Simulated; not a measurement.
## Single-point calculation of Fe$_{3}$Co

Fe$_{3}$Co (Pm, 4 atoms in the cell), computed with DFT PBE, scalar-relativistic, plane waves, PAW, PAW set soft_1, spin-polarised.

The structure derives from a Materials Project entry. Figures and captions count atoms from 1; the log counts them from 0 in places.

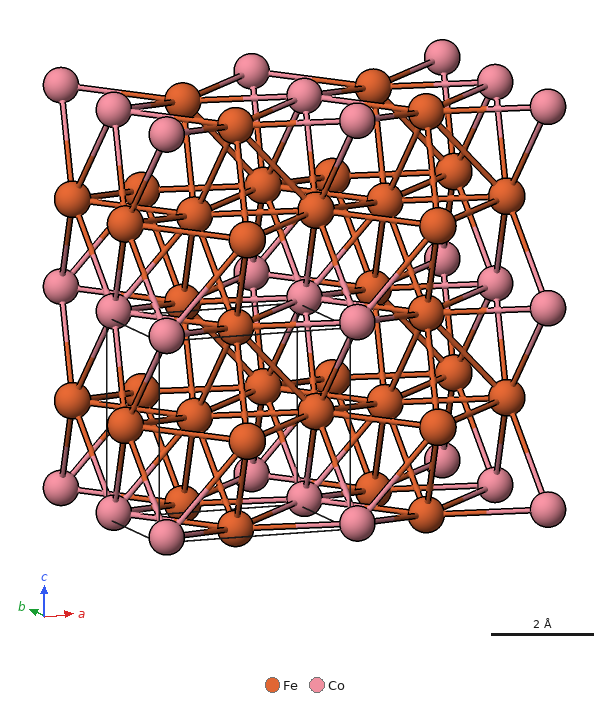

Figure 1. The input geometry (ball-and-stick view of the cell of the calculation, set on other vectors, repeated 2 × 2 × 2, seen slightly off an axis). Near neighbours in the crystal (not all of them lie inside the picture): Fe has 1 Co at 2.48 Å and 8 Fe at 2.47 to 2.49 Å; Fe has 4 Co at 2.47 to 2.49 Å and 5 Fe at 2.47 to 2.49 Å; Co has 9 Fe at 2.47 to 2.49 Å.

### Input
```yaml
crystal:
  lattice:
    - [4.0330014731, 0.0, 0.0]
    - [0.0, 4.0330014731, 0.0]
    - [0.0, 0.0, 2.8352424269]
  atoms:
    - { symbol: Fe, position: [0.4608828065, 0.473921871, 0.0], spin: 2.63 }
    - { symbol: Fe, position: [0.5381117791, -0.0262831543, 0.5], spin: 2.9 }
    - { symbol: Fe, position: [-0.0394247314, 0.5254078527, 0.5], spin: 2.9 }
    - { symbol: Co, position: [0.0383115413, 0.0255410275, 0.0], spin: 2.0 }
basis:
  ecutwfc: 520.0
kpoints:
  mp_grid: { grid: [10, 10, 14] }
hamiltonian:
  xc: pbe
  pseudopotentials: { kind: paw, paw: { folder: soft_1 } }
scf:
  occupations: { method: gaussian, width: 0.15 }
output:
  forces: true
  stress: true
  eigenvalues: true
  populations: true
magnetization:
  spin_polarized: true
```

Run on 4 threads of Arm Neoverse N1, 98 GiB of memory available, shared host.

Launch command:
```bash
dft run input.yaml --threads 4 --pin off --max-ram 8192MiB --backend cpu --events-out ev --progress --plain --runs-dir out
```

### What the program printed
```
Engine: dft, aarch64-unknown-linux-gnu
Pseudopotentials: kind: paw
Pseudopotential: Fe, paw, valence charge 16, recommended cutoff 420 eV (normal), [file]
Pseudopotential: Co, paw, valence charge 17, recommended cutoff 420 eV (normal), [file]
Functional definition: PBE
  parameter kappa = 0.804
  parameter beta = 0.06672455060314922
  exchange = pbe_x(kappa = kappa, mu = beta*pi^2/3)
  correlation = pbe_c(beta = beta)
Crystal: 4 atoms, lattice volume = 46.116 Å³
Basis set: ecut = 520 eV, 1243 PW (Γ), exchange–correlation on 60×60×48 points (8 copies of the dense FFT grid, shifted against one another)
Bands: 46, of which v1, the nominal top of the filled ones, is band 33 counted from 1 (32 counted from 0)
Symmetry: 2 space group operations
Space group: Pm (ITA 6), of the structure as read, at distance tolerance 3.6e-5 Å
Magnetic group: BNS 6.18 (UNI 25), of the structure as read, at distance tolerance 3.6e-5 Å
k-points: 416 of 1400 (time reversal used)
Non-local potential: Fe, projectors of the file, l = 0: 3, l = 1: 2, l = 2: 3, l = 3: 1
Non-local potential: Co, projectors of the file, l = 0: 3, l = 1: 2, l = 2: 3, l = 3: 1
PAW form: soft (Blöchl's): semilocal exchange-correlation on the pseudo side does not see the compensation charge
PAW one-centre angular grid: Fe, 590 points (default); XC on 64 Gauss nodes
PAW one-centre angular grid: Co, 590 points (default); XC on 64 Gauss nodes
Initial density: superposition of atomic densities (chi_scale 0.1, normalization cell)
Starting moments: Σ|m| = 10.43 μB on 4 of 4 sites
Initial wavefunctions: pseudopotential atomic-orbital guess
Functional: x = pbe(κ = 0.804, μ = 0.2195149727645171), c = pbe(β = 0.06672455060314922)
SCF iter   1: F=—  HF=-18566.711958 eV  |F-HF|=—  |Δ(HF+E_count)|=         —  Δρ=6.45e-2 (↑6.45e-2 ↓5.97e-2)  dr2=4.05e0  dr2_m=3.31e-1  M=8.884 μB ∫|m|=9.039 μB  β_m=0.30  ethr=3.10e-3  ⟨swp⟩=5.1  Hψ=119942  notcnv=0  defer=714
Mixer restart at iter 1: flushing history
preconditioner: auto → Kerker (q_TF=auto, 2.889 Å⁻¹)  [metal: Δε(μ)=0.001 eV  Ē_g=8.430 eV  σ=0.150 eV  W_gap=0.00  n_scr=18 (ndim 8)  ℏωp=31.4 eV  f_vac=0.000  D(μ)=4.65/eV (n_scr^D=62)]
spin=Collinear: Kerker preconditioning applied to the charge; magnetization (m = ρ↑ − ρ↓) channel mixes plain (no charge-response kernel on spin).
SCF iter   2: F=—  HF=-18565.206930 eV  |F-HF|=—  |Δ(HF+E_count)|=    1.51e0  Δρ=3.56e-2 (↑1.70e-2 ↓3.56e-2)  dr2=3.76e-1  dr2_m=2.09e-1  M=9.433 μB ∫|m|=9.671 μB  β_m=0.34  ethr=3.10e-3  ⟨swp⟩=2.9  Hψ=65751  notcnv=0  defer=3704
SCF iter   3: F=—  HF=-18566.028234 eV  |F-HF|=—  |Δ(HF+E_count)|=   8.21e-1  Δρ=2.08e-2 (↑2.08e-2 ↓2.07e-2)  dr2=7.19e-2  dr2_m=1.41e-1  M=9.481 μB ∫|m|=9.798 μB  β_m=0.67  ethr=5.79e-4  ⟨swp⟩=2.0  Hψ=45386  notcnv=0  defer=3704
SCF iter   4: F=—  HF=-18567.101864 eV  |F-HF|=—  |Δ(HF+E_count)|=    1.07e0  Δρ=2.30e-2 (↑2.30e-2 ↓1.46e-2)  dr2=2.43e-1  dr2_m=5.75e-2  M=9.410 μB ∫|m|=9.829 μB  β_m=0.79  ethr=1.11e-4  ⟨swp⟩=2.2  Hψ=60752  notcnv=0  defer=3716
SCF iter   5: F=—  HF=-18567.395683 eV  |F-HF|=—  |Δ(HF+E_count)|=   2.94e-1  Δρ=1.76e-2 (↑1.76e-2 ↓7.21e-3)  dr2=1.46e-1  dr2_m=2.92e-2  M=9.357 μB ∫|m|=9.837 μB  β_m=0.59  ethr=1.11e-4  ⟨swp⟩=2.4  Hψ=75581  notcnv=0  defer=3767
SCF iter   6: F=—  HF=-18567.397652 eV  |F-HF|=—  |Δ(HF+E_count)|=   1.97e-3  Δρ=5.97e-3 (↑5.97e-3 ↓3.73e-3)  dr2=8.05e-3  dr2_m=8.27e-3  M=9.303 μB ∫|m|=9.796 μB  β_m=0.80  ethr=1.11e-4  ⟨swp⟩=2.4  Hψ=70174  notcnv=0  defer=3781
SCF iter   7: F=—  HF=-18567.401511 eV  |F-HF|=—  |Δ(HF+E_count)|=   3.86e-3  Δρ=2.76e-3 (↑2.76e-3 ↓1.83e-3)  dr2=4.80e-3  dr2_m=1.08e-3  M=9.299 μB ∫|m|=9.808 μB  β_m=0.85  ethr=1.24e-5  ⟨swp⟩=1.5  Hψ=43042  notcnv=0  defer=3781
SCF iter   8: F=—  HF=-18567.400623 eV  |F-HF|=—  |Δ(HF+E_count)|=   8.88e-4  Δρ=5.72e-4 (↑4.22e-4 ↓5.72e-4)  dr2=1.92e-4  dr2_m=5.80e-5  M=9.294 μB ∫|m|=9.807 μB  β_m=0.78  ethr=7.38e-6  ⟨swp⟩=2.0  Hψ=50151  notcnv=0  defer=3781
SCF iter   9: F=—  HF=-18567.400622 eV  |F-HF|=—  |Δ(HF+E_count)|=   9.52e-7  Δρ=4.67e-4 (↑4.67e-4 ↓4.08e-4)  dr2=1.47e-4  dr2_m=3.34e-5  M=9.293 μB ∫|m|=9.805 μB  β_m=0.67  ethr=2.95e-7  ⟨swp⟩=2.0  Hψ=58869  notcnv=0  defer=3781
SCF iter  10: F=—  HF=-18567.400621 eV  |F-HF|=—  |Δ(HF+E_count)|=   9.12e-7  Δρ=2.47e-4 (↑1.19e-4 ↓2.47e-4)  dr2=4.07e-5  dr2_m=2.94e-6  M=9.292 μB ∫|m|=9.804 μB  β_m=0.80  ethr=2.27e-7  ⟨swp⟩=2.1  Hψ=49983  notcnv=0  defer=3781
SCF iter  11: F=—  HF=-18567.400625 eV  |F-HF|=—  |Δ(HF+E_count)|=   4.37e-6  Δρ=1.20e-4 (↑7.90e-5 ↓1.20e-4)  dr2=1.30e-5  dr2_m=7.15e-7  M=9.291 μB ∫|m|=9.804 μB  β_m=0.90  ethr=6.26e-8  ⟨swp⟩=2.0  Hψ=49191  notcnv=0  defer=3781
SCF iter  12: F=—  HF=-18567.400625 eV  |F-HF|=—  |Δ(HF+E_count)|=   2.59e-7  Δρ=4.17e-5 (↑3.64e-5 ↓4.17e-5)  dr2=1.88e-6  dr2_m=4.70e-8  M=9.292 μB ∫|m|=9.804 μB  β_m=0.82  ethr=2.00e-8  ⟨swp⟩=2.0  Hψ=49905  notcnv=0  defer=3781
SCF iter  13: F=—  HF=-18567.400625 eV  |F-HF|=—  |Δ(HF+E_count)|=   1.54e-7  Δρ=2.20e-5 (↑1.40e-5 ↓2.20e-5)  dr2=3.65e-7  dr2_m=3.39e-8  M=9.291 μB ∫|m|=9.804 μB  β_m=0.81  ethr=2.90e-9  ⟨swp⟩=2.0  Hψ=51779  notcnv=0  defer=3781
SCF iter  14: F=—  HF=-18567.400625 eV  |F-HF|=—  |Δ(HF+E_count)|=   1.92e-8  Δρ=1.98e-5 (↑9.90e-6 ↓1.98e-5)  dr2=2.90e-7  dr2_m=1.66e-8  M=9.291 μB ∫|m|=9.804 μB  β_m=0.71  ethr=5.61e-10  ⟨swp⟩=2.1  Hψ=51499  notcnv=0  defer=3781
SCF iter  15: F=—  HF=-18567.400625 eV  |F-HF|=—  |Δ(HF+E_count)|=   2.58e-9  Δρ=5.87e-6 (↑5.87e-6 ↓3.14e-6)  dr2=2.54e-8  dr2_m=1.37e-9  M=9.291 μB ∫|m|=9.804 μB  β_m=0.66  ethr=4.46e-10  ⟨swp⟩=2.0  Hψ=49503  notcnv=0  defer=3781
SCF iter  16: F=-18567.400625 eV  HF=-18567.400625 eV  |F-HF|=1.10e-8  |Δ(HF+E_count)|=   3.67e-9  Δρ=3.84e-6 (↑2.18e-6 ↓3.84e-6)  dr2=1.25e-8  dr2_m=8.17e-10  M=9.291 μB ∫|m|=9.804 μB  ethr=3.90e-11  ⟨swp⟩=7.2  Hψ=164013  notcnv=0
SCF 1 converged in 16 iterations: F = -18567.400625 eV  dr2 = 1.25e-8
  greatest PAW one-centre occupation: 1.001 electrons in one spin orbital (limit 2), on the Co atom at site 3 (counted from 0), in its partial waves of l = 1
```

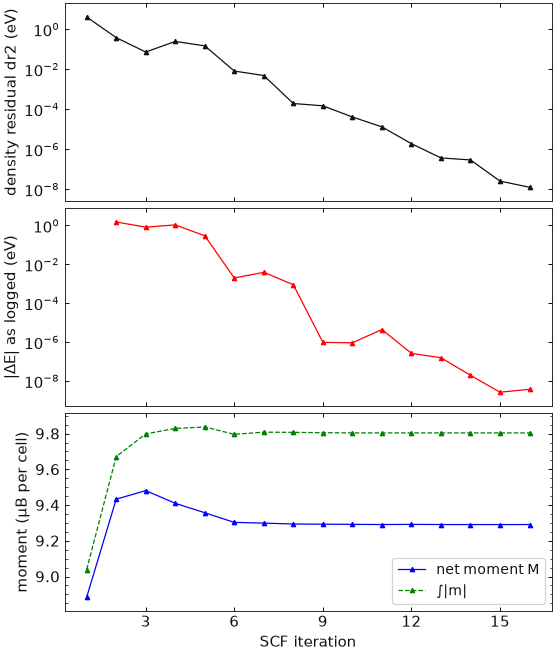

Figure 2. Convergence of the self-consistent field: density residual dr2, size of the energy change and magnetic moment against the SCF iteration. The residual comes down, with one marked jump up, by a factor of about 3, at step 4. The net moment goes from 8.9 to 9.3 μB per cell.

```
SCF converged after 16 iterations
Magnetization: 9.2914 μB (37.1457 up, 27.8543 down)
Absolute magnetization: 9.8068 μB (∫|ρ↑−ρ↓|, with the PAW one-centre terms)
Spin contamination: 0.1706 ħ² per cell (⟨S²⟩ above its minimum at these occupations)
Per-site moments (μB) at R_I (Å): [(2.466069163159918, 1.0199716398550178), (2.6269912888767575, 1.0201651702653618), (2.6057040628370727, 1.0199716398550178), (1.7842105253968414, 1.0201651702653618)]
Free energy (F): -18567.400625 eV
Harris-Foulkes:  -18567.400625 eV  (|F-HF|=1.10e-8)
Internal energy: -18567.371182 eV  (E = F + TS)
E sigma→0 (E₀):  -18567.385904 eV
Entropy (-TS):   -0.029443 eV (-7.361 meV/atom)
Fermi energy:    18.109073 eV
--- Per-component energies (eV) ---
  E_band       = -916.478404
  E_kinetic    = 1280.711265
  E_local      = -9160.062445  (includes V_loc(G=0)·N_el)
  E_nonlocal   = 1307.875804
  E_hartree    = 3866.872598
  E_xc         = -423.292859
  E_vxc        = -543.916277  (∫ρ·V_xc dr)
  E_paw        = -5720.401659  (= ΣΔE_a)
  E_vpaw       = -1534.837389  (= ΣTr[D̂ρ^β])
  E_aug_tail   = -0.002771  (compensation charges beyond the density's cutoff)
  E_ewald      = -9719.071115
  E_smearing   = -0.029443  (= −TS)
  E_closure    = 0.000000  (closes the sum)
  Σ components = -18567.400625   (vs F -18567.400625, Δ=0.00e0)
--- Forces (eV/Å), atoms counted from 1 ---
  atom   1  Fe     0.85479987     0.69929242     0.00000000
  atom   2  Fe    -0.85089412     0.70029396     0.00000000
  atom   3  Fe     0.86806330    -0.68629840     0.00000000
  atom   4  Co    -0.87196764    -0.71328744     0.00000000
  max |Σ_I F_I| component: 1.41e-6 eV/Å
--- Stress (GPa, compression-positive) ---
        2.588355       0.060821       0.000000
        0.060821       5.851986       0.000000
        0.000000       0.000000      -0.348580
  P = ⅓ Tr σ = 2.6973 GPa (26.973 kbar)
--- Band table (eV; the first three rows and the last of 832) ---
  k-point 0 ↑: bands = ["-78.0599", "-70.2912", "-70.2512", "-69.9785", "-41.3246", "-41.3193", "-41.2950", "-36.4568", "-36.3729", "-36.3233", "-36.3007", "-36.2915", "-36.2749", "-35.9832", "-35.9552", "-35.9313", "9.3844", "12.9893", "13.0864", "13.1253", "13.2391", "14.4378", "14.6551", "15.4939", "15.6031", "15.6689", "16.3174", "16.3436", "16.6127", "16.7074", "16.7507", "16.8602", "16.9352", "17.5639", "17.6731", "17.9510", "18.1251", "18.2795", "19.3021", "24.1451", "24.4796", "27.6314", "28.1884", "28.3359", "32.7775", "33.1010"]
  k-point 1 ↑: bands = ["-78.0597", "-70.2907", "-70.2509", "-69.9786", "-41.3265", "-41.3190", "-41.2947", "-36.4557", "-36.3722", "-36.3255", "-36.2979", "-36.2890", "-36.2776", "-35.9864", "-35.9594", "-35.9344", "9.4895", "13.0502", "13.1488", "13.1762", "13.2696", "14.4341", "14.6353", "15.4888", "15.5929", "15.7033", "16.2799", "16.3550", "16.6038", "16.6634", "16.7016", "16.7672", "16.9276", "17.1291", "17.6580", "17.7564", "18.0276", "18.9715", "19.6302", "24.1972", "24.5142", "26.8710", "28.3440", "28.4796", "32.8135", "33.5730"]
  k-point 2 ↑: bands = ["-78.0593", "-70.2894", "-70.2500", "-69.9787", "-41.3318", "-41.3181", "-41.2939", "-36.4526", "-36.3701", "-36.3317", "-36.2902", "-36.2871", "-36.2792", "-35.9957", "-35.9714", "-35.9437", "9.7999", "13.2153", "13.3037", "13.3468", "13.3572", "14.4293", "14.5848", "15.4791", "15.5682", "15.7989", "16.1063", "16.2169", "16.3931", "16.5392", "16.6103", "16.6773", "16.8110", "16.9112", "17.5824", "17.6158", "17.8612", "19.9491", "20.3796", "24.3416", "24.6140", "25.2510", "28.8003", "28.9031", "32.9194", "33.9752"]
  k-point 415 ↓: bands = ["-75.8485", "-67.1940", "-67.1809", "-67.0789", "-39.2007", "-39.1803", "-39.1512", "-33.5160", "-33.4443", "-33.4255", "-33.3716", "-33.2672", "-33.2442", "-33.1331", "-33.1047", "-33.0718", "14.2584", "14.2955", "14.4275", "14.4554", "16.1368", "16.2464", "16.4903", "16.6117", "18.1955", "18.2003", "18.3373", "18.4975", "18.6810", "19.0164", "19.0804", "19.3636", "19.6419", "20.0341", "20.1144", "20.1156", "20.2695", "20.4974", "20.5422", "20.8264", "25.9135", "26.2226", "26.2346", "26.4230", "36.2850", "36.3064"]
--- Löwdin populations: 4 sites ---
  site symbol       q [e]    m [muB]
     0     Fe     15.8079     2.5191
     1     Fe     15.7622     2.6716
     2     Fe     15.7667     2.6518
     3     Co     16.7468     1.7527
  spilling = 0.014098 (of n_electrons = 65.000000)
```

### File populations.tsv
```
# site	symbol	l	j	q_up	q_dn
# orbitals = lowdin
# n_electrons = 65.000000
# spilling = 0.014098
0	Fe	0_3S	-	0.992488	0.992834
0	Fe	0_4S	-	0.458620	0.497504
0	Fe	1_3P	-	2.998109	2.997522
0	Fe	2_3D	-	4.714300	2.156563
1	Fe	0_3S	-	0.992644	0.993128
1	Fe	0_4S	-	0.458272	0.501554
1	Fe	1_3P	-	2.998219	2.997844
1	Fe	2_3D	-	4.767777	2.052758
2	Fe	0_3S	-	0.992637	0.993110
2	Fe	0_4S	-	0.458543	0.500969
2	Fe	1_3P	-	2.998210	2.997819
2	Fe	2_3D	-	4.759843	2.065580
3	Co	0_3S	-	0.998885	0.998974
3	Co	0_4S	-	0.446075	0.501371
3	Co	1_3P	-	2.998486	2.998004
3	Co	2_3D	-	4.806298	2.998707
```

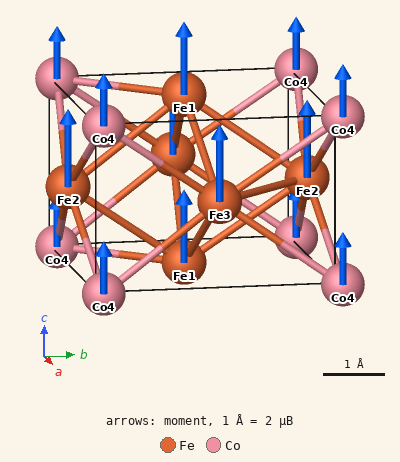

Figure 3. Magnetic moments of the sites as blue arrows (ball-and-stick view of the cell of the calculation, seen slightly off an axis; atoms are numbered from 1 in the order of the input); small moments hardly show. The run is collinear, so the axis drawn is arbitrary. Site moments: Fe2 (2.63 μB); Fe3 (2.61 μB); Fe1 (2.47 μB); Co4 (1.78 μB). They are counted near the atoms and needn't add up to the moment of the cell.

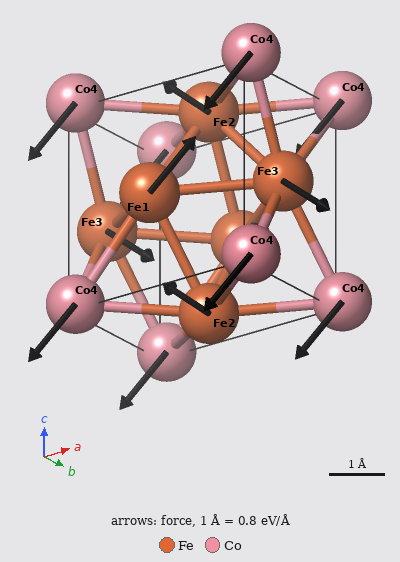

Figure 4. Forces on the atoms as black arrows (ball-and-stick view of the cell of the calculation, set on other vectors, seen at an oblique angle; atoms are numbered from 1 in the order of the input). The largest act on Co4 (1.13 eV/Å); Fe3 (1.11 eV/Å); Fe1, Fe2 (1.10 eV/Å). The geometry is not a stationary point of this energy.

### Summary

| quantity | value |
| --- | --- |
| outcome | converged |
| space group (tolerance 0.01 Å) | Pm (6) |
| electrons treated | 65 |
| free energy | −18567.4006 eV |
| Fermi energy | 18.109 eV |
| gap on the k-point mesh | none (metallic) |
| net moment of the cell | 9.29 μB |
| integrated absolute moment | 9.81 μB |
| pressure | 2.70 GPa |
| largest force (length of the vector) | 1.127 eV/Å |
| wall time | 3.8 min (CPU time 15 min) |
| peak memory | 1.7 GiB |

### Notes

The electronic state found may not be the lowest one.
